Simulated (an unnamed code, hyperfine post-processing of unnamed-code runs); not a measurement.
# Li2FeCl4: paramagnetic NMR shifts, part 2 of 2

Aim: the shifts that the unpaired electrons of Fe give to the NMR lines of 7Li and 35Cl in Li2FeCl4 at 340 K.

DFT, PBEsol+U, plane-wave PAW, default files, collinear spin, scalar-relativistic.

So far. Step 3 (One ion reversed at a time): In mean-field theory Θ = ΔE (S + 1) / (6 S k_B): Θ = 11 K. Couplings between an ion and its own images are missing, but in this cell they lie beyond the nearest magnetic neighbours. Θ = 0 is used for the shifts.

## 4. Cost against result

Spin transfer to the ligands hangs on how far the functional delocalises the open shell, so other levels show how much the fields depend on it.

Contact fields (T) with all moments parallel; times on 4 threads of Intel Xeon 6975P-C (Granite Rapids), shared host. HSE06 ran on a 3×3×3 mesh, against 5×5×5 for the first row. r2SCANh ran on a 3×3×3 mesh, against 5×5×5 for the first row. Each level takes the cutoff that its files ask for.

| level | moment (μB) | time | Li(1) | Li(2) | Cl(1) | Cl(2) |
| --- | --- | --- | --- | --- | --- | --- |
| PBEsol +U Fe 4 eV | 8.00 | 27 s | 0.0846 | 0.0697 | 2.95 | 6.03 |
| r2SCAN +U Fe 2.5 eV | 8.00 | 61 s | 0.0652 | 0.0532 | 3.82 | 6.97 |
| PBEsol +U Fe 3 eV | 8.00 | 19 s | 0.0914 | 0.0761 | 3.11 | 6.34 |
| HSE06 | 8.00 | 2 min | 0.0741 | 0.0617 | 3.35 | 6.69 |
| r2SCANh | 8.00 | 2 min | 0.0681 | 0.0582 | 4.16 | 7.64 |

## 5. From fields to shifts

The shift is δ = B · g μB (S + 1) / (3 k_B (T − Θ)) with g = 2; at 340 K and Θ = 0 K one tesla gives 3951 ppm. The anisotropy is a sum over point dipoles on the Fe ions, scaled alike; on atoms bound to Fe, spin in their own p shell adds an anisotropy that this leaves out.

| site | nucleus | δ_iso (ppm) | with the calculated Θ | reduced anisotropy (ppm) | asymmetry |
| --- | --- | --- | --- | --- | --- |
| Li(1) | 7Li | 334 | 346 | -341 | 0.54 |
| Li(2) | 7Li | 276 | 285 | 1220 | 0.65 |
| Cl(1) | 35Cl | 11700 | 12100 | 1940 | 0.06 |
| Cl(2) | 35Cl | 23800 | 24600 | -1720 | 0.26 |

The reduced anisotropy is δ_zz − δ_iso, with zz the principal value farthest from δ_iso. The Weiss constant adds its own doubt: exchange couplings from semilocal functionals with a U can miss even their sign, and a Θ lower by 100 K would lower every shift by 23 %.

7Li MAS at 11.7 T (193.6 MHz), 30 kHz, 340 K; contact and dipolar shift alone, no orbital or quadrupolar part; lines under 1.5 % of the strongest are left out. NMR lines, with heights relative to the strongest:

| position (ppm) | label | intensity |
| --- | --- | --- |
| -809.1 | Li(2) -7 | 2.5 |
| -654.1 | Li(2) -6 | 6.6 |
| -499.2 | Li(2) -5 | 14 |
| -344.2 | Li(2) -4 | 19 |
| -189.3 | Li(2) -3 | 19 |
| -130.8 | Li(1) -3 | 2.6 |
| -34.3 | Li(2) -2 | 23 |
| 24.2 | Li(1) -2 | 16 |
| 120.6 | Li(2) -1 | 25 |
| 179.1 | Li(1) -1 | 35 |
| 275.6 | Li(2) centre | 21 |
| 334.1 | Li(1) centre | 100 |
| 430.5 | Li(2) +1 | 16 |
| 489.0 | Li(1) +1 | 55 |
| 585.5 | Li(2) +2 | 12 |
| 644.0 | Li(1) +2 | 8.1 |
| 740.4 | Li(2) +3 | 12 |
| 895.3 | Li(2) +4 | 12 |
| 1050.3 | Li(2) +5 | 14 |
| 1205.2 | Li(2) +6 | 11 |
| 1360.2 | Li(2) +7 | 6.2 |
| 1515.1 | Li(2) +8 | 2.7 |

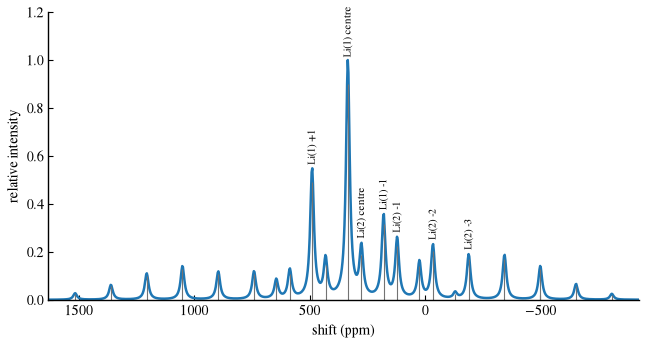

The NMR spectrum, broadened with Lorentzians of width 19 ppm; bars mark the lines.

## 6. A run that failed

One trial run was spoilt on purpose (an unknown element).

The input, input.yaml:

```yaml
crystal:
  lattice:
    - [-3.692137, 3.715065, 5.158377]
    - [3.692137, -3.715065, 5.158377]
    - [3.692137, 3.715065, -5.158377]
  atoms:
    - { symbol: FEx, position: [0.0, 0.5, 0.5], spin: 4.0 }
    - { symbol: Fe, position: [0.5, 0.5, 0.0], spin: 4.0 }
    - { symbol: Cl, position: [0.2793017716, 0.264618121, 0.0146836506] }
    - { symbol: Cl, position: [0.7499344705, 0.264618121, 0.4853163494] }
    - { symbol: Cl, position: [0.7500290742, 0.7318955898, 0.4818665156] }
    - { symbol: Cl, position: [0.7500290742, 0.2681625586, 0.0181334844] }
    - { symbol: Cl, position: [0.7206982284, 0.735381879, 0.9853163494] }
    - { symbol: Cl, position: [0.2500655295, 0.735381879, 0.5146836506] }
    - { symbol: Cl, position: [0.2499709258, 0.2681044102, 0.5181334844] }
    - { symbol: Cl, position: [0.2499709258, 0.7318374414, 0.9818665156] }
    - { symbol: Li, position: [0.8866157758, 0.1366157758, 0.75] }
    - { symbol: Li, position: [0.1133842242, 0.8633842242, 0.25] }
    - { symbol: Li, position: [0.5, 0.0, 0.0] }
    - { symbol: Li, position: [0.5, 0.5, 0.5] }
magnetization:
  spin_polarized: true
kpoints:
  mp_grid: { grid: [5, 5, 5] }
scf:
  lower_state_search: "off"
  occupations: { method: fermi_dirac, width: 0.02 }
  max_iter: 75
hamiltonian:
  xc: pbesol
  hubbard: [{ species: Fe, l: d, u_eff: 4 }]
output:
  efg:
    contact_densities: true
    quadrupole_moments_barn: { Cl: -0.08112, Li: -0.0401 }
  forces: true
```

On the command line:

```
> dft run input.yaml --threads 4 --pin off --max-ram 8192MiB --backend cpu --events-out ev --progress --plain --runs-dir out
```

Log:

```text
Error: YAML parse error: error: line 7 column 17: `FEx` is not an element symbol (H … Og, case-exact)
 --> <input>:7:17
  |
5 |     - [3.692137, 3.715065, -5.158377]
6 |   atoms:
7 |     - { symbol: FEx, position: [0.0, 0.5, 0.5], spin: 4.0 }
  |                 ^ `FEx` is not an element symbol (H … Og, case-exact)
8 |     - { symbol: Fe, position: [0.5, 0.5, 0.0], spin: 4.0 }
9 |     - { symbol: Cl, position: [0.2793017716, 0.264618121, 0.0146836506] }
  |
```

It took 0.02 s on 4 threads of Intel Xeon 6975P-C (Granite Rapids), shared host; peak memory 0.026 GiB.

The program refused it. It gives no fields.

## 7. Results

- spin of Fe: 2.00
- Weiss constant, mean field (rough, not used): 11 K
- 7Li contact shift at 340 K, Θ = 0 K: 334, 276 ppm
- 35Cl contact shift at 340 K, Θ = 0 K: 11700, 23800 ppm

**Reading.** At 340 K the Fe moments shift 7Li on Li(1) by 334 ppm, 7Li on Li(2) by 276 ppm, 35Cl on Cl(1) by 11700 ppm and 35Cl on Cl(2) by 23800 ppm, scaled with a pure Curie law. No measured Weiss constant is at hand, and the one from single flips is too rough to scale with, so the shifts are given for a pure Curie law; each 30 K of Θ would move them by about 9 %. The calculated Θ of 11 K would multiply them by 1.03. Over the levels shown that keep the moment, the field at Li(1) runs from 0.0652 T (r2SCAN +U Fe 2.5 eV) to 0.0914 T (PBEsol +U Fe 3 eV). 1 further run of this session (trial settings, or flips that did not finish) is not shown. All this holds only well above the ordering temperature and the strongest exchange, neither of which is computed. The orbital (chemical) shift and the pseudocontact shift from g anisotropy are not included. The moment is taken as spin only; Fe in this state can carry an orbital part, which raises the real effective moment. For anions bound to the magnetic ion the point-dipole anisotropy lacks the spin in their own p orbitals, and their lines are broad and relax fast. The dipole sum is for a spherical crystallite; bulk susceptibility, which broadens real lines, and quadrupolar couplings are left out.

[Logs are printed without paths, hosts, clocks, repeated set-up lines and the standing remarks that a program may print on its own settings, such as how far it seeks lower states.]

[Hosts, paths, dates, database ids (printed as entryN), source tags and the programs' standing remarks are cut or masked in the printed files.]
